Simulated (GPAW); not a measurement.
**BaO (Fm-3m): changed settings of a GW run in GPAW**

Aim: change inputs of a GW run on BaO (Fm-3m) and see what moves.

Calculated with GPAW 26.7.0; PBE and many-body steps on it, plane waves.

The database entry behind the starting cell differs from later determinations by our own check (about 0.7 % short), so it need not match the best structure at ambient conditions.

## (1) The structure

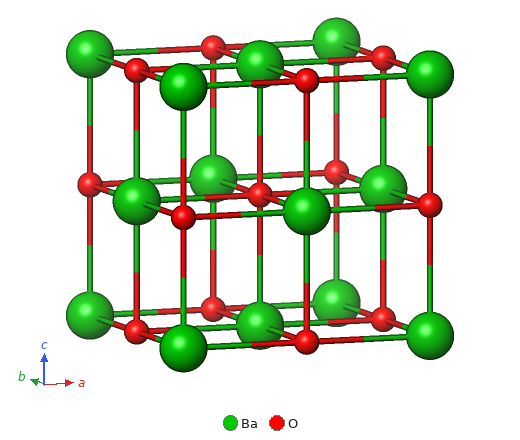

The starting structure, seen slightly off an axis (barium green, oxygen red). This picture shows the conventional cell, with its axes. Some periodic images of atoms are drawn too.

Structure file:

```cif
data_structure
_symmetry_space_group_name_H-M 'Fm-3m'
_symmetry_Int_Tables_number 225
_cell_length_a 5.5000
_cell_length_b 5.5000
_cell_length_c 5.5000
_cell_angle_alpha 90.000
_cell_angle_beta 90.000
_cell_angle_gamma 90.000
_cell_volume 166.38
loop_
_atom_site_label
_atom_site_type_symbol
_atom_site_symmetry_multiplicity
_atom_site_Wyckoff_symbol
_atom_site_fract_x
_atom_site_fract_y
_atom_site_fract_z
_atom_site_occupancy
Ba1 Ba 4 a 0.00000 0.00000 0.00000 1
O1 O 4 b 0.50000 0.00000 0.00000 1
```

The cell and positions come from the Crystallography Open Database and are kept as given unless a step says otherwise. Spin-orbit coupling is left out unless a step names it.

## (2) Base

This step: GPAW 26.7.0; G0W0 on PBE, plane waves, PAW.

Now the one-shot GW correction: screening in the RPA, then the self-energy of the levels asked for.

The input, run.py:

```python
import json
import numpy as np
from gpaw.mpi import world
from gpaw.response.g0w0 import G0W0

gw = G0W0('full.gpw',
    filename='gw',
    kpts=[0, 5],
    bands=(6, 10),
    ecut=75,
    nbands=61,
    integrate_gamma='WS',
    ppa=True)
gw.calculate()
res = {mode: {k: v for k, v in r.items() if k != 'sigma_eskwn'}
       for mode, r in gw.all_results.items()}

if world.rank == 0:
    with open('result.json', 'w') as f:
        json.dump(res, f, default=lambda x: x.tolist())
```

Run with:

```console
$ mpirun -n 4 gpaw python run.py
```

Numbers of over 12 decimals in the logs are rounded to 6 here.

What it wrote:

```text
Using integrator: PointIntegrator
FrequencyGridDescriptor(from 0.000+0.000j to 0.000+27.211j eV, 2 points)
Nonperiodic BCs:  [False False False]
Using integrator: PointIntegrator
FrequencyGridDescriptor(from 0.000+0.000j to 0.000+27.211j eV, 2 points)
Nonperiodic BCs:  [False False False]
  ___  _ _ _
 |   || | | |
 | | || | | |
 |__ ||_____|
 |___|

BZ k-points: Symmetries present (total): 48

  [... matrices ...]
64 k-points: 4 x 4 x 4 Monkhorst-Pack grid + [1/8,1/8,1/8]
8 k-points in the irreducible part of the Brillouin zone
       k-points in crystal coordinates                weights
   0:     0.00000000    0.00000000    0.00000000          1/64
   1:     0.25000000    0.25000000    0.00000000          6/64
   2:     0.25000000    0.25000000    0.25000000          8/64
   3:     0.50000000    0.25000000   -0.25000000          6/64
   4:     0.50000000    0.25000000    0.25000000         12/64
   5:     0.50000000    0.50000000    0.00000000          3/64
   6:     0.50000000    0.50000000    0.25000000         24/64
   7:     0.50000000    0.50000000    0.50000000          4/64

Distributing spins, k-points and bands (1 x 2 x 4) over 4 processes
Number of blocks: 1

Quasi particle states:
k-points (IBZ indices): [0, 5]
Band range: (6, 10)
  [... matrices ...]
Computational parameters:
Plane wave cut-off: 75 eV
Number of bands: 61
Coulomb cutoff: None
Broadening: 0.1 eV

fxc modes: GW
Kernel: RPA
Using Godby-Needs plasmon-pole approximation:
  Fitting energy: i*E0, E0 = 1.000 Hartree
Summing all q:

Calculating screened Coulomb potential
No Coulomb truncation
FrequencyGridDescriptor(from 0.000+0.000j to 0.000+27.211j eV, 2 points)
Removing empty qpoint cache files...

Calculating chi0 body with:
    Ground state adapter containing:
    Number of spins: 1
    Number of kpoints: 64
    Number of irreducible kpoints: 8
    Number of completely occupied states: 8
    Number of partially occupied states: 8
    Occupied states memory: 1.6875 M / cpu

    Linear response parametrization:
    q_c: [0.0, 0.0, 0.0]
    Number of frequency points: 2
    Planewave cutoff: 75.0
    Number of bands: 61
    Number of planewaves: 59
    Broadening (eta): 1e-06
    comm.size: 4
    kncomm.size: 4
    blockcomm.size: 1

    Memory estimate of potentially large arrays:
        chi0_wGG: 0.106232 M / cpu
Integrating chi0 body.

Symmetries of q_c:
    Direct symmetries (Uq -> q): 48
    Indirect symmetries (TUq -> q): 0
In total 48 allowed symmetries.

  [... matrices ...]
8 groups of equivalent kpoints. 87.5% reduction.

Integral kind: response function
Integrating chi0 head and wings.

Symmetries of q_c:
    Direct symmetries (Uq -> q): 48
    Indirect symmetries (TUq -> q): 0
In total 48 allowed symmetries.

  [... matrices ...]
8 groups of equivalent kpoints. 87.5% reduction.

Integral kind: response function wings

Calculating chi0 body with:
    Ground state adapter containing:
    Number of spins: 1
    Number of kpoints: 64
    Number of irreducible kpoints: 8
    Number of completely occupied states: 8
    Number of partially occupied states: 8
    Occupied states memory: 1.6875 M / cpu

    Linear response parametrization:
[... the further q-points ...]

Results:
f:      Occupation numbers
eps:     KS-eigenvalues [eV]
vxc:     KS vxc [eV]
exx:     Exact exchange [eV]
sigma:   Self-energies [eV]
dsigma:  Self-energy derivatives
Z:       Renormalization factors
qp:      QP-energies [eV]

k-point 0 (0): (0.000, 0.000, 0.000)                GW
band       f     eps     vxc     exx   sigma  dsigma       Z      qp
                                                                   GW
   6   1.000   6.953 -19.347 -24.478   4.533  -0.302   0.768   6.494
   7   1.000   6.953 -19.347 -24.478   4.534  -0.302   0.768   6.495
   8   0.000  11.041 -11.006  -6.686  -3.718  -0.179   0.848  11.550
   9   0.000  12.069 -11.272  -6.271  -3.897  -0.180   0.848  13.005

k-point 1 (5): (0.500, 0.500, 0.000)                GW
band       f     eps     vxc     exx   sigma  dsigma       Z      qp
                                                                   GW
   6   1.000   7.178 -19.801 -24.765   4.425  -0.296   0.772   6.761
   7   1.000   7.385 -20.198 -24.989   4.285  -0.287   0.777   6.992
   8   0.000   9.306  -9.633  -5.387  -3.612  -0.175   0.851   9.845
   9   0.000  13.458 -13.593  -8.478  -3.792  -0.186   0.843  14.573
```

It took 12 s on 4 MPI ranks of Arm Neoverse V2, shared host; peak memory 1.1 GiB; 47 s of CPU time.

Numbers from this step:

```
G0W0 gap on the points computed              : 2.853 eV
least direct G0W0 gap on the computed points : 2.853 eV
Z at the valence top                         : 0.7771
Z at the conduction bottom                   : 0.8513
starting gap on the mesh                     : 1.921 eV
k of the valence top                         : 0.5, 0.5, 0
k of the conduction bottom                   : 0.5, 0.5, 0
```

The gap on the mesh goes from 1.92 eV to 2.85 eV, a correction of +0.93 eV.

## (3) Fit frequency of the plasmon pole

run.py: that of step 2 with these lines changed.

```diff
@@ -9,6 +9,7 @@
     bands=(6, 10),
-    ecut=75,
-    nbands=61,
+    ecut=100,
+    nbands=94,
     integrate_gamma='WS',
-    ppa=True)
+    ppa=True,
+    E0=10.0)
 gw.calculate()
```

Run with:

```console
$ mpirun -n 4 gpaw python run.py
```

What it wrote:

```text
Using integrator: PointIntegrator
FrequencyGridDescriptor(from 0.000+0.000j to 0.000+10.000j eV, 2 points)
Nonperiodic BCs:  [False False False]
Using integrator: PointIntegrator
FrequencyGridDescriptor(from 0.000+0.000j to 0.000+10.000j eV, 2 points)
Nonperiodic BCs:  [False False False]
  ___  _ _ _
 |   || | | |
 | | || | | |
 |__ ||_____|
 |___|

BZ k-points: Symmetries present (total): 48

  [... matrices ...]
64 k-points: 4 x 4 x 4 Monkhorst-Pack grid + [1/8,1/8,1/8]
8 k-points in the irreducible part of the Brillouin zone
       k-points in crystal coordinates                weights
   0:     0.00000000    0.00000000    0.00000000          1/64
   1:     0.25000000    0.25000000    0.00000000          6/64
   2:     0.25000000    0.25000000    0.25000000          8/64
[...]
6:     0.50000000    0.50000000    0.25000000         24/64
   7:     0.50000000    0.50000000    0.50000000          4/64

Distributing spins, k-points and bands (1 x 2 x 4) over 4 processes
Number of blocks: 1

Quasi particle states:
k-points (IBZ indices): [0, 5]
Band range: (6, 10)
  [... matrices ...]
Computational parameters:
Plane wave cut-off: 100 eV
Number of bands: 94
Coulomb cutoff: None
Broadening: 0.1 eV

fxc modes: GW
Kernel: RPA
Using Godby-Needs plasmon-pole approximation:
  Fitting energy: i*E0, E0 = 0.367 Hartree
Summing all q:

Calculating screened Coulomb potential
No Coulomb truncation
FrequencyGridDescriptor(from 0.000+0.000j to 0.000+10.000j eV, 2 points)
Removing empty qpoint cache files...

Calculating chi0 body with:
    Ground state adapter containing:
    Number of spins: 1
    Number of kpoints: 64
    Number of irreducible kpoints: 8
    Number of completely occupied states: 8
    Number of partially occupied states: 8
[...]
Number of frequency points: 2
    Planewave cutoff: 100.0
    Number of bands: 94
    Number of planewaves: 113
    Broadening (eta): 1e-06
    comm.size: 4
    kncomm.size: 4
    blockcomm.size: 1

    Memory estimate of potentially large arrays:
        chi0_wGG: 0.389679 M / cpu
Integrating chi0 body.

Symmetries of q_c:
    Direct symmetries (Uq -> q): 48
    Indirect symmetries (TUq -> q): 0
In total 48 allowed symmetries.

  [... matrices ...]
8 groups of equivalent kpoints. 87.5% reduction.

Integral kind: response function
Integrating chi0 head and wings.

Symmetries of q_c:
    Direct symmetries (Uq -> q): 48
    Indirect symmetries (TUq -> q): 0
In total 48 allowed symmetries.

  [... matrices ...]
8 groups of equivalent kpoints. 87.5% reduction.

Integral kind: response function wings

Calculating chi0 body with:
    Ground state adapter containing:
    Number of spins: 1
    Number of kpoints: 64
    Number of irreducible kpoints: 8
    Number of completely occupied states: 8
    Number of partially occupied states: 8
    Occupied states memory: 1.6875 M / cpu

    Linear response parametrization:
[... the further q-points ...]

Results:
f:      Occupation numbers
eps:     KS-eigenvalues [eV]
vxc:     KS vxc [eV]
exx:     Exact exchange [eV]
sigma:   Self-energies [eV]
dsigma:  Self-energy derivatives
Z:       Renormalization factors
qp:      QP-energies [eV]

k-point 0 (0): (0.000, 0.000, 0.000)                GW
band       f     eps     vxc     exx   sigma  dsigma       Z      qp
                                                                   GW
   6   1.000   6.953 -19.347 -24.478   4.472  -0.364   0.733   6.470
   7   1.000   6.953 -19.347 -24.478   4.472  -0.364   0.733   6.470
   8   0.000  11.041 -11.006  -6.686  -3.603  -0.214   0.824  11.631
[...]
k-point 1 (5): (0.500, 0.500, 0.000)                GW
band       f     eps     vxc     exx   sigma  dsigma       Z      qp
                                                                   GW
[...]
8   0.000   9.306  -9.633  -5.387  -3.515  -0.207   0.828   9.911
   9   0.000  13.458 -13.593  -8.478  -3.800  -0.220   0.820  14.536
```

Elapsed: 17 s, on 4 MPI ranks; peak memory 1.2 GiB.

This step gave:

```yaml
g0w0_gap_on_the_points_computed: 2.974 eV
least_direct_g0w0_gap_on_the_computed_points: 2.974 eV
z_at_the_valence_top: 0.7452
z_at_the_conduction_bottom: 0.8283
starting_gap_on_the_mesh: 1.921 eV
k_of_the_valence_top: 0.5, 0.5, 0
k_of_the_conduction_bottom: 0.5, 0.5, 0
```

Against G0W0 in GPAW (4×4×4 mesh, 61 bands, screening to 75 eV, Godby-Needs plasmon pole), the gap moves by +0.121 eV.

## (4) Response cutoff of 2 eV

run.py: that of step 3 with these lines changed.

```diff
@@ -9,7 +9,6 @@
     bands=(6, 10),
-    ecut=100,
-    nbands=94,
+    ecut=2,
+    nbands=28,
     integrate_gamma='WS',
-    ppa=True,
-    E0=10.0)
+    ppa=True)
 gw.calculate()
```

Run with:

```console
$ mpirun -n 4 gpaw python run.py
```

What it wrote:

```text
Using integrator: PointIntegrator
FrequencyGridDescriptor(from 0.000+0.000j to 0.000+27.211j eV, 2 points)
Nonperiodic BCs:  [False False False]
Using integrator: PointIntegrator
FrequencyGridDescriptor(from 0.000+0.000j to 0.000+27.211j eV, 2 points)
Nonperiodic BCs:  [False False False]
  ___  _ _ _
 |   || | | |
 | | || | | |
 |__ ||_____|
 |___|

BZ k-points: Symmetries present (total): 48

  [... matrices ...]
64 k-points: 4 x 4 x 4 Monkhorst-Pack grid + [1/8,1/8,1/8]
8 k-points in the irreducible part of the Brillouin zone
       k-points in crystal coordinates                weights
   0:     0.00000000    0.00000000    0.00000000          1/64
   1:     0.25000000    0.25000000    0.00000000          6/64
   2:     0.25000000    0.25000000    0.25000000          8/64
[...]
6:     0.50000000    0.50000000    0.25000000         24/64
   7:     0.50000000    0.50000000    0.50000000          4/64

Distributing spins, k-points and bands (1 x 2 x 4) over 4 processes
Number of blocks: 1

Quasi particle states:
k-points (IBZ indices): [0, 5]
Band range: (6, 10)
  [... matrices ...]
Computational parameters:
Plane wave cut-off: 2 eV
Number of bands: 28
Coulomb cutoff: None
Broadening: 0.1 eV

fxc modes: GW
Kernel: RPA
Using Godby-Needs plasmon-pole approximation:
  Fitting energy: i*E0, E0 = 1.000 Hartree
Summing all q:

Calculating screened Coulomb potential
No Coulomb truncation
FrequencyGridDescriptor(from 0.000+0.000j to 0.000+27.211j eV, 2 points)
Removing empty qpoint cache files...

Calculating chi0 body with:
    Ground state adapter containing:
    Number of spins: 1
    Number of kpoints: 64
    Number of irreducible kpoints: 8
    Number of completely occupied states: 8
    Number of partially occupied states: 8
    Occupied states memory: 1.6875 M / cpu

    Linear response parametrization:
    q_c: [0.0, 0.0, 0.0]
    Number of frequency points: 2
    Planewave cutoff: 2.0
    Number of bands: 28
    Number of planewaves: 1
    Broadening (eta): 1e-06
    comm.size: 4
    kncomm.size: 4
    blockcomm.size: 1

    Memory estimate of potentially large arrays:
        chi0_wGG: 3.0517578125e-05 M / cpu
Integrating chi0 body.

Symmetries of q_c:
    Direct symmetries (Uq -> q): 48
    Indirect symmetries (TUq -> q): 0
In total 48 allowed symmetries.

  [... matrices ...]
8 groups of equivalent kpoints. 87.5% reduction.

Integral kind: response function
Integrating chi0 head and wings.

Symmetries of q_c:
    Direct symmetries (Uq -> q): 48
    Indirect symmetries (TUq -> q): 0
In total 48 allowed symmetries.

  [... matrices ...]
8 groups of equivalent kpoints. 87.5% reduction.

Integral kind: response function wings

Calculating chi0 body with:
    Ground state adapter containing:
    Number of spins: 1
    Number of kpoints: 64
    Number of irreducible kpoints: 8
    Number of completely occupied states: 8
    Number of partially occupied states: 8
    Occupied states memory: 1.6875 M / cpu

    Linear response parametrization:
    q_c: [0.25, 0.25, 0.0]
    Number of frequency points: 2
    Planewave cutoff: 2.0
    Number of bands: 28
    Number of planewaves: 1
    Broadening (eta): 1e-06
    comm.size: 4
    kncomm.size: 4
    blockcomm.size: 1

    Memory estimate of potentially large arrays:
        chi0_wGG: 3.0517578125e-05 M / cpu
Integrating chi0 body.

Symmetries of q_c:
    Direct symmetries (Uq -> q): 8
    Indirect symmetries (TUq -> q): 0
In total 8 allowed symmetries.

  [... matrices ...]
18 groups of equivalent kpoints. 71.875% reduction.

Integral kind: response function

[... 2 further calls ...]

--- the script ended with ---
ValueError: zero-size array to reduction operation maximum which has no identity
```

Run time: 14 s. Hardware: 4 MPI ranks; peak memory 0.94 GiB.

The run stopped with an error after 14 s.

The program's words: ValueError: zero-size array to reduction operation maximum which has no identity

The fault put into this input: response cutoff of 2 eV.

## (5) The runs together

Times are wall times on 4 MPI ranks of Arm Neoverse V2, shared host, good to a factor of about two.

```
                              run   mesh  bands  screening cutoff (eV)  DFT gap (eV)  gap on the mesh (eV)  direct (eV)  time
                             base  4×4×4     61                     75         1.921                 2.853        2.853  12 s
fit frequency of the plasmon pole  4×4×4     94                    100         1.921                 2.974        2.974  17 s
```

## (6) What came out

| Item | Value |
| --- | --- |
| base | 2.853 eV |
| fit frequency of the plasmon pole | 2.974 eV |
| known limits | not at the basis limit; no spin-orbit coupling; coarse k mesh |

What this shows: Fit frequency of the plasmon pole: +0.121 eV against base (keys changed: ecut_chi, nbands and E0; the shift is their joint effect). Bands and cutoff are finite, so the gap is not at the basis limit. The miss can reach some tenths of an eV and take either sign; the mesh is an error of its own. These stock PAW sets were not made for GW. In the G0W0 runs levels were corrected at 2 k points alone, so a gap called «on the mesh» is the least over those, and an edge elsewhere would be missed. The 4×4×4 mesh is coarse for this cell, which bears on the long-range parts of exchange and screening. The many-body steps are scalar-relativistic: spin-orbit coupling is not in them.

[Paths, hosts, dates, memory and timing lines, banners, echoed tables and standing remarks are left out of the program output.]

[Logs are printed without paths, hosts, clocks, repeated set-up lines and the standing remarks that a program may print on its own settings, such as how far it seeks lower states.]

[Runs of the session that timed out or met a known fault of the program may be left out.]

[Hosts, paths, dates, database ids (printed as entryN), source tags and the programs' standing remarks are cut or masked in the printed files.]
